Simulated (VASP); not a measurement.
# Where the states of Bi₂Te₂Se lie

Bi₂Te₂Se (space group R3̄m, No. 166), a = 4.322 Å and c = 31.757 Å. Computed with r²SCAN in VASP (6 × 6 × 6 k-points). The cell is a computed one from the Materials Project. Zero is the top of the valence band.

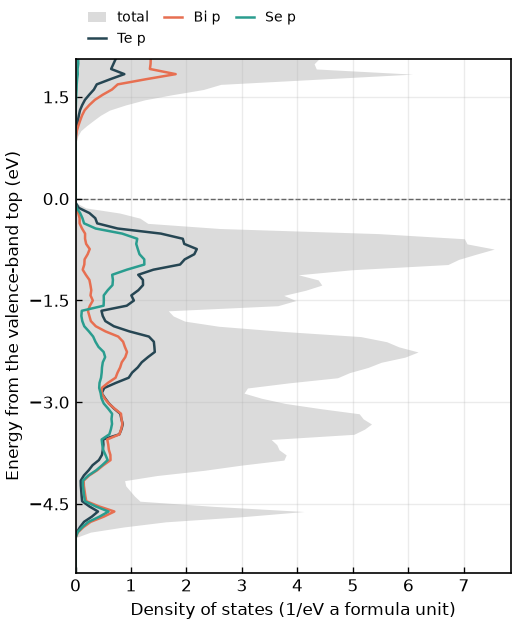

Between 0 and 0.72 eV the mesh has no states: that is the gap. The filled states reach without a break from zero down to about −4.9 eV and hold 18 electrons a formula unit. The run's other 30 electrons a formula unit lie deeper. Gaps from r²SCAN tend to be too small. The curves by orbital count only what lies inside spheres round the atoms. Spin–orbit coupling is left out; with Bi and Te in the crystal it would split and shift some of these bands, gaps included.

Cost of the run (VASP, SCF and DOS, r2SCAN, Bi2Te2Se, 5 atoms, k-mesh 6×6×6, cutoff 400 eV): 6.3 min of wall time on 4 MPI ranks of Intel Xeon 6975P-C (Granite Rapids), shared host.
